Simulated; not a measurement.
**Run report: C₃H₅ClOS, molecular dynamics (part 1 of 2)**

The run: molecular dynamics of C₃H₅ClOS. Method and program: RKS BLYP-d4/def2-SVP.

The geometry comes from this level: PBE0-D4/def2-TZVP. Figures and captions count atoms from 1; the log counts them from 0 in places.

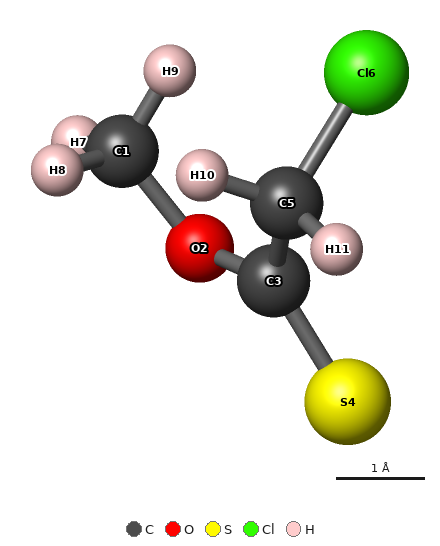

*The structure as given in the input (ball-and-stick view, seen at a tilt; atoms are numbered from 1 in the order of the input).*

**Input**
```yaml
crystal:
  periodic: [false, false, false]
  atoms:
    - {symbol: C, position_ang: [0.191486, -1.436427, 0.555936]}
    - {symbol: O, position_ang: [-0.998526, -0.722352, 0.233509]}
    - {symbol: C, position_ang: [-0.959194, 0.466437, -0.350081]}
    - {symbol: S, position_ang: [-2.322425, 1.161262, -0.888963]}
    - {symbol: C, position_ang: [0.372771, 1.148038, -0.498594]}
    - {symbol: Cl, position_ang: [0.956575, 1.757890, 1.077897]}
    - {symbol: H, position_ang: [-0.142782, -2.328237, 1.080688]}
    - {symbol: H, position_ang: [0.719106, -1.734253, -0.353583]}
    - {symbol: H, position_ang: [0.847012, -0.852409, 1.202268]}
    - {symbol: H, position_ang: [1.141060, 0.477623, -0.886579]}
    - {symbol: H, position_ang: [0.260418, 2.005527, -1.152001]}
basis:
  gaussian: {orbitals: def2-SVP}
hamiltonian: {xc: {name: BLYP}, dispersion: d4}
md: {timestep: 2 fs, n_steps: 20, ensemble: nvt_nose_hoover, temperature: 500, initial_velocities: maxwell_boltzmann, seed: 274}
```

Hardware: 4 threads of Arm Neoverse V1, 23 GiB of memory available, shared host.

Command:
```bash
dft run in.yaml --threads 4 --pin off --events-out ev --progress --plain --max-ram 10444MiB
```

**The program's output**
```
Functional definition: BLYP
  name "BLYP"
  cite "Becke, Phys. Rev. A 38, 3098 (1988) doi:10.1103/PhysRevA.38.3098"
  cite "Lee, Yang & Parr, Phys. Rev. B 37, 785 (1988) doi:10.1103/PhysRevB.37.785"
  parameter beta = 0.0042
  parameter a = 0.04918
  parameter b = 0.132
  parameter c = 0.2533
  parameter d = 0.349
  exchange = b88_x(beta = beta)
  correlation = lyp_c(a = a, b = b, c = c, d = d)
1307 factors; their error is unknown
mean field evaluation 1: about -28574.6228 eV, gradient 6.0e1 eV
mean field evaluation 2: about -28551.1112 eV, gradient 1.1e2 eV
mean field evaluation 4: about -28583.0983 eV, gradient 1.0e1 eV
mean field evaluation 8: about -28583.3561 eV, gradient 1.0e-1 eV
mean field evaluation 16: about -28583.2879 eV, gradient 2.9e-3 eV
mean field -28583.28789622 eV, -1050.4164557376 hartree, gradient 1.4e-5 eV, S^2 0.000000; 0 other end points of the search recorded, 0 dependent functions left out
the calculation of the forces begins
reference -28583.28820872 eV, -1050.4164672219 hartree; 32, 32 occupied and 85, 85 virtual orbitals, 1307 factors
md step     0: t =     0.00 fs  T =   500.0 K  F+E_penalty+E_count = -28583.94337467 eV  E_kin = 0.581670 eV  conserved = -28583.36170468 eV  (31 SCF iters)
these checks for a lower state are left out or cut short: starts, cluster_reference, orbital_swaps, neighbouring_geometries, increment
1307 factors; their error is unknown
mean field -28583.11761366 eV, -1050.4101979692 hartree, gradient 2.6e-5 eV, S^2 0.000000; 0 other end points of the search recorded, 0 dependent functions left out
[... from here on the field's lines of each further geometry are left out, up to the last ...]
md step     1: t =     2.00 fs  T =   388.4 K  F+E_penalty+E_count = -28583.77057739 eV  E_kin = 0.451841 eV  conserved = -28583.31874677 eV  (31 SCF iters, 7 dispersion substeps)
md step     2: t =     4.00 fs  T =   322.2 K  F+E_penalty+E_count = -28583.72471773 eV  E_kin = 0.374886 eV  conserved = -28583.34991880 eV  (32 SCF iters, 7 dispersion substeps)
md step     3: t =     6.00 fs  T =   214.8 K  F+E_penalty+E_count = -28583.57129283 eV  E_kin = 0.249861 eV  conserved = -28583.32166491 eV  (33 SCF iters, 7 dispersion substeps)
md step     4: t =     8.00 fs  T =   245.1 K  F+E_penalty+E_count = -28583.60896423 eV  E_kin = 0.285082 eV  conserved = -28583.32436103 eV  (34 SCF iters, 7 dispersion substeps)
md step     5: t =    10.00 fs  T =   402.9 K  F+E_penalty+E_count = -28583.81752451 eV  E_kin = 0.468766 eV  conserved = -28583.34973405 eV  (33 SCF iters, 7 dispersion substeps)
md step     6: t =    12.00 fs  T =   446.5 K  F+E_penalty+E_count = -28583.85284880 eV  E_kin = 0.519444 eV  conserved = -28583.33511148 eV  (32 SCF iters, 7 dispersion substeps)
md step     7: t =    14.00 fs  T =   458.6 K  F+E_penalty+E_count = -28583.88568426 eV  E_kin = 0.533564 eV  conserved = -28583.35465653 eV  (33 SCF iters, 7 dispersion substeps)
md step     8: t =    16.00 fs  T =   368.7 K  F+E_penalty+E_count = -28583.76569219 eV  E_kin = 0.428964 eV  conserved = -28583.34006524 eV  (33 SCF iters, 7 dispersion substeps)
md step     9: t =    18.00 fs  T =   241.0 K  F+E_penalty+E_count = -28583.59986079 eV  E_kin = 0.280382 eV  conserved = -28583.32347924 eV  (33 SCF iters, 7 dispersion substeps)
md step    10: t =    20.00 fs  T =   256.8 K  F+E_penalty+E_count = -28583.63295571 eV  E_kin = 0.298691 eV  conserved = -28583.33892686 eV  (32 SCF iters, 7 dispersion substeps)
md step    11: t =    22.00 fs  T =   266.7 K  F+E_penalty+E_count = -28583.64835400 eV  E_kin = 0.310289 eV  conserved = -28583.34354456 eV  (32 SCF iters, 7 dispersion substeps)
md step    12: t =    24.00 fs  T =   301.5 K  F+E_penalty+E_count = -28583.67719053 eV  E_kin = 0.350784 eV  conserved = -28583.33290102 eV  (33 SCF iters, 7 dispersion substeps)
md step    13: t =    26.00 fs  T =   354.0 K  F+E_penalty+E_count = -28583.75567809 eV  E_kin = 0.411776 eV  conserved = -28583.35169222 eV  (34 SCF iters, 7 dispersion substeps)
md step    14: t =    28.00 fs  T =   264.1 K  F+E_penalty+E_count = -28583.62484295 eV  E_kin = 0.307187 eV  conserved = -28583.32676146 eV  (34 SCF iters, 7 dispersion substeps)
md step    15: t =    30.00 fs  T =   234.7 K  F+E_penalty+E_count = -28583.59706444 eV  E_kin = 0.273017 eV  conserved = -28583.33432859 eV  (34 SCF iters, 7 dispersion substeps)
md step    16: t =    32.00 fs  T =   208.4 K  F+E_penalty+E_count = -28583.57865055 eV  E_kin = 0.242402 eV  conserved = -28583.34768932 eV  (32 SCF iters, 7 dispersion substeps)
md step    17: t =    34.00 fs  T =   146.3 K  F+E_penalty+E_count = -28583.46345920 eV  E_kin = 0.170209 eV  conserved = -28583.30571879 eV  (34 SCF iters, 7 dispersion substeps)
md step    18: t =    36.00 fs  T =   244.3 K  F+E_penalty+E_count = -28583.62273141 eV  E_kin = 0.284236 eV  conserved = -28583.35223768 eV  (32 SCF iters, 7 dispersion substeps)
md step    19: t =    38.00 fs  T =   274.7 K  F+E_penalty+E_count = -28583.63299866 eV  E_kin = 0.319531 eV  conserved = -28583.32903344 eV  (33 SCF iters, 7 dispersion substeps)
the calculation of the forces begins
reference -28583.08461409 eV, -1050.4089852572 hartree; 32, 32 occupied and 85, 85 virtual orbitals, 1307 factors
1307 factors; their error is unknown
mean field evaluation 192: about -28583.1584 eV, gradient 6.6e-1 eV
mean field -28583.08429457 eV, -1050.4089735151 hartree, gradient 2.2e-5 eV, S^2 0.000000; 1 other end points of the search recorded, 0 dependent functions left out
the calculation of the forces begins
reference -28583.08461409 eV, -1050.4089852572 hartree; 32, 32 occupied and 85, 85 virtual orbitals, 1307 factors
md step    20: t =    40.00 fs  T =   328.7 K  F+E_penalty+E_count = -28583.69536171 eV  E_kin = 0.382367 eV  conserved = -28583.33082110 eV  (32 SCF iters, 7 dispersion substeps)
```

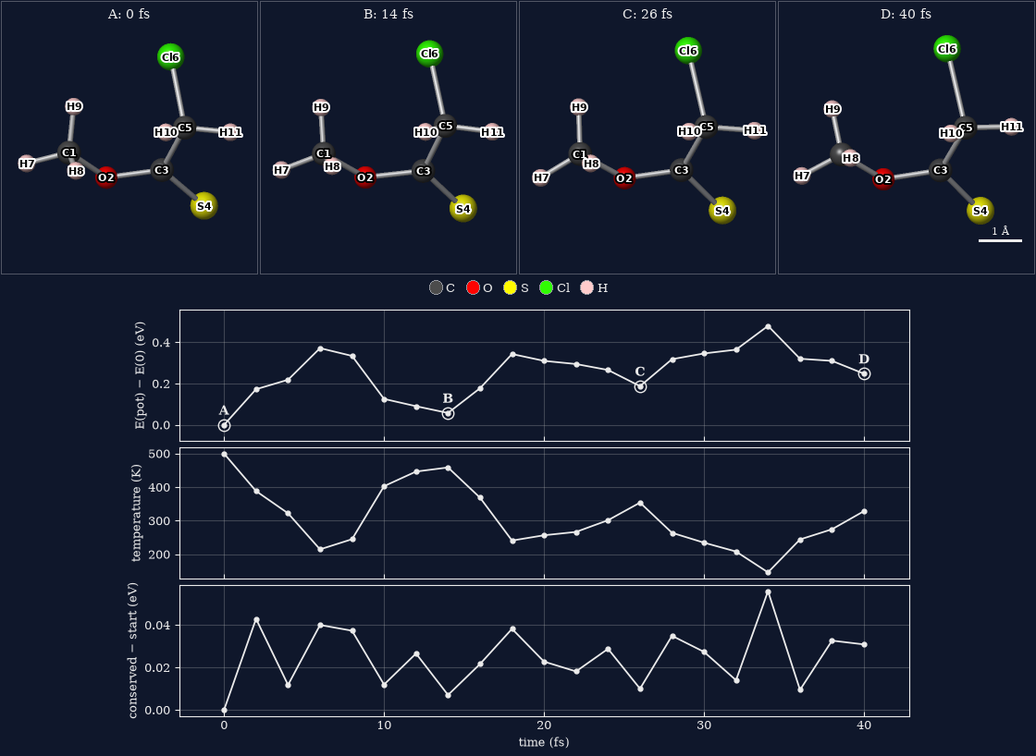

*Frames of the molecular dynamics (ball-and-stick, seen at a tilt) above the curves, on which the letters mark them.*

The trajectory kept here has 21 frames over 40 fs. The temperature starts at 500 K, ranges from 146 to 500 K and averages 262 K over the second half. The potential energy ends 0.248 eV above its first value. The conserved quantity stays within 0.056 eV. After an unweighted best fit of the last frame on the first, the root-mean-square displacement is 0.24 Å, and H9 has moved furthest (0.50 Å).

```
Total energy: -28583.69568123 eV, -1050.4314415603 hartree
Atom 0 at     0.101900    -1.521097     0.603868 Å, force     1.918075    -0.224726     0.290362 eV/Å
Atom 1 at    -1.002736    -0.748800     0.171367 Å, force    -0.358104     0.519119    -0.395202 eV/Å
Atom 2 at    -0.982578     0.491007    -0.381881 Å, force    -0.447951    -0.138579     0.053790 eV/Å
Atom 3 at    -2.432887     1.097725    -0.949380 Å, force     0.696760    -0.009815     0.181872 eV/Å
Atom 4 at     0.322192     1.238308    -0.536203 Å, force     0.536545    -0.010701     0.993377 eV/Å
Atom 5 at     1.123835     1.818233     1.158306 Å, force    -0.592079    -0.637003    -0.901196 eV/Å
Atom 6 at    -0.328319    -2.495255     0.895733 Å, force     0.026144    -0.272176    -0.496317 eV/Å
Atom 7 at     0.977341    -1.654612    -0.198520 Å, force    -1.573205     0.297375     1.358394 eV/Å
Atom 8 at     0.512602    -1.151494     1.596894 Å, force     0.054254     0.252520    -0.906247 eV/Å
Atom 9 at     1.114846     0.637597    -1.024700 Å, force    -0.023435    -0.028158     0.105980 eV/Å
Atom 10 at     0.194940     2.190952    -1.042641 Å, force    -0.237003     0.252145    -0.284812 eV/Å
Dipole moment:     0.512849    -0.407846    -0.080413 e Å
```

**Trajectory as extended XYZ (Å, eV, eV/Å), 21 frames, from step=0 to step=20**
```
11
Properties=species:S:1:pos:R:3:forces:R:3 step=0 time_fs=0.0 energy=-28583.94337 temperature=500.0
C     0.1915   -1.4364    0.5559   -0.0474  -0.1062   0.0921
O    -0.9985   -0.7224    0.2335   -0.4488  -0.6401   0.3522
C    -0.9592    0.4664   -0.3501    0.3403   0.2640  -0.1953
S    -2.3224    1.1613   -0.8890   -1.0651   0.5322  -0.3927
C     0.3728    1.1480   -0.4986   -0.0818  -0.0982  -0.2597
Cl    0.9566    1.7579    1.0779    0.3673   0.3500   0.8817
H    -0.1428   -2.3282    1.0807   -0.1080  -0.5159   0.2869
H     0.7191   -1.7343   -0.3536    0.3207  -0.1709  -0.4438
H     0.8470   -0.8524    1.2023    0.3601   0.2676   0.3202
H     1.1411    0.4776   -0.8866    0.3958  -0.2942  -0.2641
H     0.2604    2.0055   -1.1520   -0.0330   0.4117  -0.3775
11
Properties=species:S:1:pos:R:3:forces:R:3 step=1 time_fs=2.0 energy=-28583.77058 temperature=388.4
C     0.1944   -1.4427    0.5538   -2.0002  -0.5605   2.1251
O    -0.9965   -0.7200    0.2327   -0.1871  -0.6117   0.0583
C    -0.9463    0.4610   -0.3533   -0.8276   0.9432  -0.5003
S    -2.3327    1.1585   -0.8926   -0.4453   0.2506  -0.2055
C     0.3607    1.1585   -0.4911    0.8517  -0.4494  -0.2402
Cl    0.9648    1.7606    1.0769    0.3836   0.3284   1.3186
H    -0.2239   -2.3548    1.0358    0.4703   0.1612   0.2167
H     0.7194   -1.7628   -0.2806    1.3699  -0.6072  -2.4372
H     0.8192   -0.8632    1.2141    0.6092   0.3127   0.7049
H     1.1396    0.4627   -0.8454    0.1417   0.0134  -0.3286
H     0.3336    2.0545   -1.0955   -0.3662   0.2193  -0.7116
11
Properties=species:S:1:pos:R:3:forces:R:3 step=2 time_fs=4.0 energy=-28583.72472 temperature=322.2
C     0.1908   -1.4507    0.5586   -0.8163  -1.3068   0.9241
O    -0.9950   -0.7191    0.2321    0.0888  -0.5453  -0.1556
C    -0.9360    0.4586   -0.3582   -1.7476   1.3573  -0.6540
S    -2.3435    1.1561   -0.8964    0.0511   0.0213  -0.0616
C     0.3514    1.1675   -0.4844    1.7738   0.0077  -0.8207
Cl    0.9734    1.7637    1.0773    0.3764   0.3002   1.6400
H    -0.2871   -2.3751    0.9993    0.8809   0.5008   0.2210
H     0.7721   -1.8146   -0.3009    0.1080   0.2825  -0.5244
H     0.8147   -0.8621    1.2530    0.1290  -0.2606   0.1868
H     1.1435    0.4483   -0.8169   -0.2097   0.3858  -0.3124
H     0.3927    2.1120   -1.0662   -0.6345  -0.7427  -0.4434
11
Properties=species:S:1:pos:R:3:forces:R:3 step=3 time_fs=6.0 energy=-28583.57129 temperature=214.8
C     0.1847   -1.4629    0.5663    0.6373  -1.1670  -0.2306
O    -0.9932   -0.7195    0.2310    0.2702  -0.3774  -0.3111
C    -0.9314    0.4605   -0.3651   -2.1831   1.4081  -0.5896
S    -2.3543    1.1537   -0.9004    0.3673  -0.1185   0.0196
C     0.3477    1.1765   -0.4803    2.0914   0.2815  -1.0079
Cl    0.9824    1.7671    1.0795    0.3393   0.2702   1.7532
H    -0.3165   -2.3762    0.9712    0.8391   0.1654   0.4043
H     0.8289   -1.8556   -0.3413   -0.9955   0.9830   1.0765
H     0.8151   -0.8709    1.2990   -0.3305  -0.7215  -0.4231
H     1.1394    0.4487   -0.8003   -0.2256   0.4255  -0.3575
H     0.4276    2.1409   -1.0539   -0.8099  -1.1492  -0.3337
11
Properties=species:S:1:pos:R:3:forces:R:3 step=4 time_fs=8.0 energy=-28583.60896 temperature=245.1
C     0.1805   -1.4789    0.5733    1.1116  -0.3612  -0.7346
O    -0.9908   -0.7208    0.2293    0.2966  -0.1259  -0.4318
C    -0.9338    0.4670   -0.3739   -2.0466   1.1148  -0.3170
S    -2.3646    1.1512   -0.9043    0.4938  -0.1580   0.0379
C     0.3508    1.1864   -0.4795    1.5930  -0.0656  -0.5867
Cl    0.9918    1.7708    1.0836    0.2739   0.2399   1.6286
H    -0.3138   -2.3711    0.9586    0.4068  -0.5596   0.6434
H     0.8477   -1.8590   -0.3405   -1.1546   1.0130   1.2855
H     0.8029   -0.9073    1.3288   -0.3185  -0.6324  -0.4925
H     1.1266    0.4653   -0.7974    0.1218   0.1026  -0.4577
H     0.4315    2.1259   -1.0544   -0.7777  -0.5677  -0.5752
11
Properties=species:S:1:pos:R:3:forces:R:3 step=5 time_fs=10.0 energy=-28583.81752 temperature=402.9
C     0.1800   -1.4960    0.5779    0.1032   0.0638  -0.3459
O    -0.9877   -0.7225    0.2264    0.1737   0.1026  -0.4764
C    -0.9427    0.4770   -0.3838   -1.4103   0.5633   0.1005
S    -2.3743    1.1484   -0.9082    0.4483  -0.1083   0.0031
C     0.3590    1.1961   -0.4805    0.7670  -0.7489   0.0216
Cl    1.0015    1.7747    1.0895    0.1750   0.2043   1.2748
H    -0.2955   -2.3873    0.9706    0.1123  -0.7166   0.5415
H     0.8221   -1.8236   -0.2904   -0.3770   0.4785   0.2065
H     0.7784   -0.9681    1.3397    0.1455  -0.0326   0.0554
H     1.1185    0.4859   -0.8120    0.4502  -0.2399  -0.4873
H     0.4056    2.0892   -1.0769   -0.5878   0.4337  -0.8938
```

Run time: the run behind this (11 atoms in its input) took 34 s on 4 threads of Arm Neoverse V1. The machine was shared, and the program was a development build.
